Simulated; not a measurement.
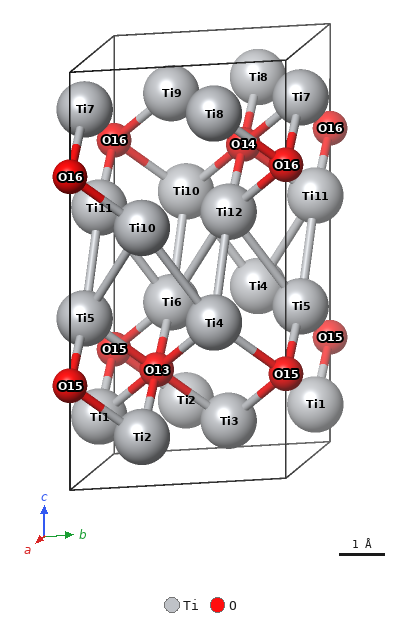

**Figure 1.** The input geometry (ball-and-stick view of the cell of the calculation, seen slightly off an axis; atoms are numbered from 1 in the order of the input). An atom can appear more than once, as a periodic image.

**Ti₃O: single-point calculation (part 1 of 2)**

Ti₃O (P-31c, 16 atoms in the cell), computed with DFT r2SCAN, scalar-relativistic, plane waves, PAW, spin-polarised.

The structure derives from an entry of the Crystallography Open Database. Figures and captions count atoms from 1; the log counts them from 0 in places.

The input
```yaml
crystal:
  lattice:
    - [5.15, 0.0, 0.0]
    - [-2.575, 4.4600308295, 0.0]
    - [0.0, 0.0, 9.56]
  atoms:
    - { symbol: Ti, position: [0.3331, 0.9999, 0.118], spin: 1.0 }
    - { symbol: Ti, position: [0.0001, 0.3332, 0.118], spin: 1.0 }
    - { symbol: Ti, position: [0.6668, 0.6669, 0.118], spin: 1.0 }
    - { symbol: Ti, position: [0.0001, 0.6669, 0.382], spin: 1.0 }
    - { symbol: Ti, position: [0.6668, 0.9999, 0.382], spin: 1.0 }
    - { symbol: Ti, position: [0.3331, 0.3332, 0.382], spin: 1.0 }
    - { symbol: Ti, position: [0.6669, 0.0001, 0.882], spin: 1.0 }
    - { symbol: Ti, position: [0.9999, 0.6668, 0.882], spin: 1.0 }
    - { symbol: Ti, position: [0.3332, 0.3331, 0.882], spin: 1.0 }
    - { symbol: Ti, position: [0.9999, 0.3331, 0.618], spin: 1.0 }
    - { symbol: Ti, position: [0.3332, 0.0001, 0.618], spin: 1.0 }
    - { symbol: Ti, position: [0.6669, 0.6668, 0.618], spin: 1.0 }
    - { symbol: O, position: [0.6666666667, 0.3333333333, 0.25] }
    - { symbol: O, position: [0.3333333333, 0.6666666667, 0.75] }
    - { symbol: O, position: [0.0, 0.0, 0.25] }
    - { symbol: O, position: [0.0, 0.0, 0.75] }
basis:
  ecutwfc: 500
kpoints:
  mp_grid: { grid: [6, 6, 2] }
hamiltonian:
  xc: r2scan
scf:
  occupations: { method: gaussian, width: 0.1 }
  lower_state_search: "off"
output:
  forces: true
  stress: true
  eigenvalues: true
  populations: true
magnetization:
  spin_polarized: true
```

Launch command:
```bash
dft run input.yaml --threads 4 --pin off --max-ram 10240MiB --backend cpu --events-out ev --progress --plain --runs-dir out
```

The program's output
```
Engine: dft, x86_64-unknown-linux-gnu
Pseudopotentials: kind: paw
Pseudopotential: Ti, paw, valence charge 12, recommended cutoff 500 eV (meta_gga), Ti.paw
Pseudopotential: O, paw, valence charge 6, recommended cutoff 500 eV (meta_gga), O.paw
Functional definition: r2SCAN
  parameter k0 = 0.174
  parameter k1 = 0.065
  parameter a1 = 4.9479
  exchange = r2scan_x(k0 = k0, k1 = k1, a1 = a1)
  correlation = r2scan_c
Crystal: 16 atoms, lattice volume = 219.585 Å³
Basis set: ecut = 500 eV, 5591 PW (Γ), exchange–correlation on 160×160×288 points (64 copies of the dense FFT grid, shifted against one another)
Bands: 108, of which v1, the nominal top of the filled ones, is band 84 counted from 1 (83 counted from 0)
Symmetry: 12 space group operations
Space group: P-31c (ITA 163), of the structure as read, at distance tolerance 6.0e-5 Å
Magnetic group: BNS 163.79 (UNI 1309), of the structure as read, at distance tolerance 6.0e-5 Å
k-points: 14 of 72
Non-local potential: Ti, projectors of the file, l = 0: 3, l = 1: 2, l = 2: 3, l = 3: 1
Non-local potential: O, projectors of the file, l = 0: 2, l = 1: 2, l = 2: 1
PAW form: soft (Blöchl's): semilocal exchange-correlation on the pseudo side does not see the compensation charge
PAW frozen core: Ti, regenerated for the run's functional (the file was generated under x = pbe(κ = 0.804, μ = 0.2195149727645171), c = pbe(β = 0.06672455060314922))
PAW frozen core: O, regenerated for the run's functional (the file was generated under x = pbe(κ = 0.804, μ = 0.2195149727645171), c = pbe(β = 0.06672455060314922))
PAW one-centre angular grid: Ti, 590 points (default); XC on 160 Gauss nodes
PAW one-centre angular grid: O, 302 points (default); XC on 160 Gauss nodes
Initial density: superposition of atomic densities (chi_scale 0.1, normalization cell, long waves kept (reshape's long-wave potential 0.10 eV rms))
Starting moments: Σ|m| = 12 μB on 12 of 16 sites
Initial wavefunctions: pseudopotential atomic-orbital guess
Functional: x = r2scan, c = r2scan; τ floored in thin density (d = 2e-4 eV/Å³)
SCF iter   1: F=-32282.547781 eV  HF=-32353.496212 eV  |F-HF|=7.09e1  |Δ(HF+E_count)|=         —  Δρ=9.11e-2 (↑9.11e-2 ↓8.17e-2)  dr2=8.24e1  dr2_τ=4.97e-1  dr2_m=4.83e0  M=3.141 μB ∫|m|=3.934 μB  β_m=0.30  ethr=3.10e-3  ⟨swp⟩=5.2  Hψ=12091  notcnv=0
preconditioner: auto → Kerker (q_TF=auto, 2.609 Å⁻¹)  [metal: Δε(μ)=0.058 eV  Ē_g=6.214 eV  σ=0.100 eV  W_gap=0.30  n_scr=66 (ndim 8)  ℏωp=21.3 eV  f_vac=0.000  D(μ)=10.94/eV (n_scr^D=110)]
spin=Collinear: Kerker preconditioning applied to the charge; magnetization (m = ρ↑ − ρ↓) channel mixes plain (no charge-response kernel on spin).
SCF iter   2: F=-32325.022329 eV  HF=-32344.120194 eV  |F-HF|=1.91e1  |Δ(HF+E_count)|=    9.38e0  Δρ=5.45e-2 (↑5.45e-2 ↓4.21e-2)  dr2=2.62e1  dr2_τ=1.92e-1  dr2_m=2.89e0  M=2.518 μB ∫|m|=3.145 μB  β_m=0.30  ethr=3.10e-3  ⟨swp⟩=2.9  Hψ=5521  notcnv=0  defer=394  κ⁻¹=1.0e0(r=1)
SCF iter   3: F=-32336.281940 eV  HF=-32341.747344 eV  |F-HF|=5.47e0  |Δ(HF+E_count)|=    2.37e0  Δρ=3.73e-2 (↑3.73e-2 ↓3.09e-2)  dr2=9.25e0  dr2_τ=8.27e-2  dr2_m=1.70e0  M=2.053 μB ∫|m|=2.546 μB  β_m=0.30  ethr=3.10e-3  ⟨swp⟩=2.2  Hψ=4846  notcnv=0  defer=394  κ⁻¹=2.1e-2(r=2)
SCF iter   4: F=-32340.454060 eV  HF=-32340.306664 eV  |F-HF|=1.47e-1  |Δ(HF+E_count)|=    1.44e0  Δρ=2.93e-2 (↑1.96e-2 ↓2.93e-2)  dr2=7.97e-1  dr2_τ=4.45e-2  dr2_m=9.72e-1  M=1.750 μB ∫|m|=2.128 μB  β_m=0.30  ethr=3.10e-3  ⟨swp⟩=3.5  Hψ=5579  notcnv=0  defer=387  κ⁻¹=1.3e-3(r=3)
SCF iter   5: F=-32340.593577 eV  HF=-32340.569953 eV  |F-HF|=2.36e-2  |Δ(HF+E_count)|=   2.63e-1  Δρ=1.80e-2 (↑1.73e-2 ↓1.80e-2)  dr2=3.31e-1  dr2_τ=1.69e-2  dr2_m=5.93e-1  M=1.443 μB ∫|m|=1.788 μB  β_m=0.30  ethr=4.74e-4  ⟨swp⟩=2.5  Hψ=5709  notcnv=0  defer=393  κ⁻¹=9.9e-5(r=4)
SCF iter   6: F=-32340.804081 eV  HF=-32340.647443 eV  |F-HF|=1.57e-1  |Δ(HF+E_count)|=   7.75e-2  Δρ=1.35e-2 (↑1.30e-2 ↓1.35e-2)  dr2=2.36e-2  dr2_τ=6.49e-3  dr2_m=3.47e-1  M=1.276 μB ∫|m|=1.563 μB  β_m=0.30  ethr=1.97e-4  ⟨swp⟩=2.0  Hψ=3914  notcnv=0  defer=393  κ⁻¹=5.5e-5(r=5)
SCF iter   7: F=-32340.824549 eV  HF=-32340.742704 eV  |F-HF|=8.18e-2  |Δ(HF+E_count)|=   9.53e-2  Δρ=1.08e-2 (↑1.08e-2 ↓9.43e-3)  dr2=9.70e-3  dr2_τ=3.51e-3  dr2_m=2.04e-1  M=1.142 μB ∫|m|=1.389 μB  β_m=0.30  ethr=1.41e-5  ⟨swp⟩=2.6  Hψ=5711  notcnv=0  defer=382  κ⁻¹=1.6e-5(r=6)
SCF iter   8: F=-32340.838501 eV  HF=-32340.787447 eV  |F-HF|=5.11e-2  |Δ(HF+E_count)|=   4.47e-2  Δρ=7.77e-3 (↑7.68e-3 ↓7.77e-3)  dr2=4.16e-4  dr2_τ=1.90e-3  dr2_m=1.20e-1  M=1.038 μB ∫|m|=1.253 μB  β_m=0.54  ethr=5.77e-6  ⟨swp⟩=2.0  Hψ=4383  notcnv=0  defer=382
Mixer restart at iter 8: flushing history
spin-set hold released at iteration 8 (site moments contracting): the magnetisation degrees of freedom join the quasi-Newton model from the next iteration; the mixer history was flushed
SCF iter   9: F=-32340.847447 eV  HF=-32340.823585 eV  |F-HF|=2.39e-2  |Δ(HF+E_count)|=   3.61e-2  Δρ=4.37e-3 (↑4.37e-3 ↓4.34e-3)  dr2=2.58e-4  dr2_τ=6.76e-4  dr2_m=3.81e-2  M=0.907 μB ∫|m|=1.087 μB  β_m=1.20  ethr=2.47e-7  ⟨swp⟩=3.0  Hψ=5318  notcnv=0  defer=382  κ⁻¹=1.0e0(r=1)
SCF iter  10: F=-32340.858218 eV  HF=-32340.844071 eV  |F-HF|=1.41e-2  |Δ(HF+E_count)|=   2.05e-2  Δρ=6.21e-4 (↑6.21e-4 ↓5.24e-4)  dr2=1.17e-4  dr2_τ=4.18e-5  dr2_m=6.28e-4  M=0.629 μB ∫|m|=0.736 μB  β_m=1.20  ethr=1.54e-7  ⟨swp⟩=3.1  Hψ=6115  notcnv=0  defer=382  κ⁻¹=4.0e-3(r=2)
SCF iter  11: F=-32340.860984 eV  HF=-32340.853832 eV  |F-HF|=7.15e-3  |Δ(HF+E_count)|=   9.76e-3  Δρ=3.88e-4 (↑3.88e-4 ↓3.07e-4)  dr2=6.32e-5  dr2_τ=1.27e-5  dr2_m=2.24e-4  M=0.496 μB ∫|m|=0.574 μB  β_m=1.20  ethr=6.98e-8  ⟨swp⟩=3.0  Hψ=5674  notcnv=0  defer=382  κ⁻¹=4.9e-4(r=3)
SCF iter  12: F=-32340.863621 eV  HF=-32340.862160 eV  |F-HF|=1.46e-3  |Δ(HF+E_count)|=   8.33e-3  Δρ=2.36e-4 (↑2.36e-4 ↓1.93e-4)  dr2=2.12e-5  dr2_τ=4.57e-6  dr2_m=8.45e-5  M=0.300 μB ∫|m|=0.343 μB  β_m=1.20  ethr=3.76e-8  ⟨swp⟩=3.0  Hψ=5989  notcnv=0  defer=382  κ⁻¹=1.4e-4(r=4)
SCF iter  13: F=-32340.864584 eV  HF=-32340.864296 eV  |F-HF|=2.88e-4  |Δ(HF+E_count)|=   2.14e-3  Δρ=1.28e-4 (↑1.28e-4 ↓1.17e-4)  dr2=1.01e-5  dr2_τ=1.64e-6  dr2_m=2.71e-5  M=0.135 μB ∫|m|=0.154 μB  β_m=1.20  ethr=1.26e-8  ⟨swp⟩=3.2  Hψ=6124  notcnv=0  defer=391  κ⁻¹=3.4e-5(r=5)
SCF iter  14: F=-32340.864832 eV  HF=-32340.864721 eV  |F-HF|=1.11e-4  |Δ(HF+E_count)|=   4.25e-4  Δρ=3.78e-5 (↑3.78e-5 ↓2.89e-5)  dr2=3.69e-6  dr2_τ=1.26e-7  dr2_m=1.50e-6  M=0.038 μB ∫|m|=0.046 μB  β_m=1.20  ethr=6.00e-9  ⟨swp⟩=3.4  Hψ=6056  notcnv=0  defer=399  κ⁻¹=1.7e-5(r=6)
SCF iter  15: F=-32340.864857 eV  HF=-32340.864824 eV  |F-HF|=3.31e-5  |Δ(HF+E_count)|=   1.03e-4  Δρ=1.32e-5 (↑1.32e-5 ↓1.07e-5)  dr2=9.65e-7  dr2_τ=1.25e-8  dr2_m=1.27e-7  M=0.026 μB ∫|m|=0.029 μB  β_m=1.20  ethr=2.20e-9  ⟨swp⟩=3.0  Hψ=5623  notcnv=0  defer=399  κ⁻¹=7.0e-6(r=7)
SCF iter  16: F=-32340.864863 eV  HF=-32340.864849 eV  |F-HF|=1.36e-5  |Δ(HF+E_count)|=   2.50e-5  Δρ=1.03e-5 (↑1.03e-5 ↓8.37e-6)  dr2=3.85e-7  dr2_τ=6.94e-9  dr2_m=1.15e-7  M=0.019 μB ∫|m|=0.021 μB  β_m=1.20  ethr=5.75e-10  ⟨swp⟩=3.0  Hψ=5526  notcnv=0  defer=399  κ⁻¹=2.3e-6(r=8)
SCF iter  17: F=-32340.864867 eV  HF=-32340.864864 eV  |F-HF|=3.14e-6  |Δ(HF+E_count)|=   1.49e-5  Δρ=5.02e-6 (↑5.02e-6 ↓3.40e-6)  dr2=7.03e-8  dr2_τ=1.95e-9  dr2_m=1.79e-8  M=0.007 μB ∫|m|=0.007 μB  β_m=1.20  ethr=5.95e-11  ⟨swp⟩=12.0  Hψ=16853  notcnv=0  κ⁻¹=4.5e-7(r=8)
SCF iter  18: F=-32340.864868 eV  HF=-32340.864867 eV  |F-HF|=1.15e-6  |Δ(HF+E_count)|=   2.52e-6  Δρ=3.92e-6 (↑3.92e-6 ↓3.17e-6)  dr2=2.24e-8  dr2_τ=1.23e-9  dr2_m=1.81e-8  M=0.004 μB ∫|m|=0.004 μB  β_m=1.20  ethr=4.19e-11  ⟨swp⟩=4.2  Hψ=8703  notcnv=0  κ⁻¹=2.7e-5(r=8)
iter 19 did not close the SCF: its close was put off for a magnetic moment that had not settled (scf_convergence_deferred on its scf_iter line)
SCF iter  19: F=-32340.864868 eV  HF=-32340.864868 eV  |F-HF|=7.24e-8  |Δ(HF+E_count)|=   1.30e-6  Δρ=1.92e-6 (↑1.74e-6 ↓1.92e-6)  dr2=3.79e-9  dr2_τ=3.45e-10  dr2_m=5.36e-9  M=0.001 μB ∫|m|=0.001 μB  β_m=1.20  ethr=1.33e-11  ⟨swp⟩=5.0  Hψ=10092  notcnv=0  κ⁻¹=2.0e-5(r=8)
iter 20 did not close the SCF: its close was put off for a magnetic moment that had not settled (scf_convergence_deferred on its scf_iter line)
SCF iter  20: F=-32340.864868 eV  HF=-32340.864868 eV  |F-HF|=7.27e-9  |Δ(HF+E_count)|=   7.84e-8  Δρ=7.53e-7 (↑6.37e-7 ↓7.53e-7)  dr2=1.35e-9  dr2_τ=4.90e-11  dr2_m=5.20e-10  M=0.000 μB ∫|m|=0.000 μB  β_m=1.20  ethr=2.26e-12  ⟨swp⟩=1.0  Hψ=8580  notcnv=0  κ⁻¹=1.6e-5(r=8)
iter 21 did not close the SCF: its close was put off for a magnetic moment that had not settled (scf_convergence_deferred on its scf_iter line)
SCF iter  21: F=-32340.864868 eV  HF=-32340.864868 eV  |F-HF|=3.31e-8  |Δ(HF+E_count)|=   3.25e-8  Δρ=4.35e-7 (↑4.14e-7 ↓4.35e-7)  dr2=2.76e-10  dr2_τ=1.80e-11  dr2_m=2.76e-10  M=0.001 μB ∫|m|=0.001 μB  β_m=1.20  ethr=1.00e-12  ⟨swp⟩=1.0  Hψ=8559  notcnv=0  κ⁻¹=5.0e-6(r=8)
SCF iter  22: F=-32340.864868 eV  HF=-32340.864868 eV  |F-HF|=1.11e-8  |Δ(HF+E_count)|=   2.87e-8  Δρ=2.61e-7 (↑2.20e-7 ↓2.61e-7)  dr2=9.65e-11  dr2_τ=5.48e-12  dr2_m=8.67e-11  M=0.001 μB ∫|m|=0.001 μB  ethr=1.00e-12  ⟨swp⟩=1.0  Hψ=8166  notcnv=0
WARN: the starting moments were not kept: the SCF closed with an absolute magnetisation of 5.9e-4 μB, where they sum to 12 μB in size (12 sites). That is at most 0.1 of that sum. Measured as dr2_m measures the in/out step, that magnetisation stands 1.2e-8 eV from none, at or under the dr2_threshold of 1.0e-7 eV: it is no larger than a step whose dr2_m would equal this threshold. The system may hold no moment; this SCF shows only that its start led to no more than that. To try another start: raise the starting moments (crystal.atoms[].spin, magnetization.per_species, magnetization.initial_magnetization, or on a non-collinear deck that types none of these the spinor_matrix: blocks that start its atoms; where the total moment is fixed, keep their sum and leave initial_magnetization as it is; typed ones take the place of any that the run laid by itself, positive ones on a crystal's lanthanoids without a Hubbard term where scf.initial_density.shell_occupations: [] is typed) or, if the notice of its spin-set hold's release reads "site moments contracting" or "site moments show no strong build", lengthen the hold (scf.mixing.spin_hold: { on: { confirm: 4 } }). Each may lead to a state that holds a moment. A second SCF, from the converged charge density, with the starting moments and any scf.initial_density.shell_occupations laid on it anew, would have followed, and was not run: the deck does not ask for one (magnetization.retry_lost_moments is false, the default). To let it run, set magnetization.retry_lost_moments: true and run the deck again, where that key's refused combinations let it; where memory then withholds it, that run's warning says so.
SCF 1 converged in 22 iterations: F = -32340.864868 eV  dr2 = 9.65e-11
  greatest PAW one-centre occupation: 1.001 electrons in one spin orbital (limit 2), on the Ti atom at site 8 (counted from 0), in its partial waves of l = 1
```

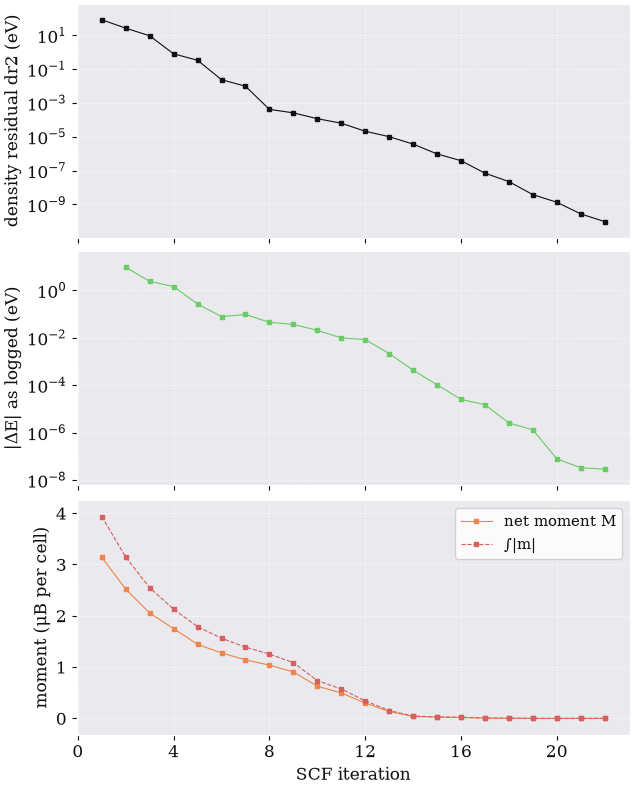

**Figure 2.** Convergence of the self-consistent field: density residual dr2, size of the energy change and magnetic moment against the SCF iteration. The residual falls at every step. The net moment goes from 3.1 to 0.0 μB per cell, and ∫|m| falls to zero.

```
this state was not tested for a lower state beside it, because the mixer in use, unlike msr1, does not test its closes by its own steps (another_mixer; see scf.mixing.algorithm and scf.lower_state_search)
SCF converged after 22 iterations
Magnetization: 0.0005 μB (84.0003 up, 83.9997 down)
Absolute magnetization: 0.0006 μB (∫|ρ↑−ρ↓|, with the PAW one-centre terms)
Spin contamination: 0.0000 ħ² per cell (⟨S²⟩ above its minimum at these occupations)
Per-site moments (μB) at R_I (Å): [(2.7504355466339458e-5, 0.878551984691929), (2.7504355466329104e-5, 0.8785519846919287), (2.7504355466300268e-5, 0.8785519846919287), (2.750435546628005e-5, 0.8785519846919286), (2.7504355466362748e-5, 0.878551984691929), (2.7504355466274125e-5, 0.8785519846919287), (2.7504355466347227e-5, 0.8785519846919287), (2.750435546624332e-5, 0.8785519846919287), (2.7504355466295192e-5, 0.8785519846919287), (2.7504355466399364e-5, 0.8785519846919287), (2.750435546639469e-5, 0.8785519846919287), (2.7504355466251147e-5, 0.8785519846919287), (-2.9726851903339103e-6, 0.8791510768570678), (-2.9726851902673446e-6, 0.8791510768570678), (-1.885774548880492e-6, 0.8785519846919286), (-1.8857745488835238e-6, 0.8785519846919287)]
Free energy (F): -32340.864868 eV
Harris-Foulkes:  -32340.864868 eV  (|F-HF|=1.11e-8)
Internal energy: -32340.810400 eV  (E = F + TS)
E sigma→0 (E₀):  -32340.837634 eV
Entropy (-TS):   -0.054468 eV (-3.404 meV/atom)
Fermi energy:    14.283543 eV
```

Time and hardware: the r2SCAN single point behind this (16 atoms in its input) took 1.9 min on 4 threads of Intel Xeon at 2.5 GHz (Skylake/Cascade Lake), with a peak memory of 1.8 GiB. The host was shared, so the time is rough. The program was a development build.
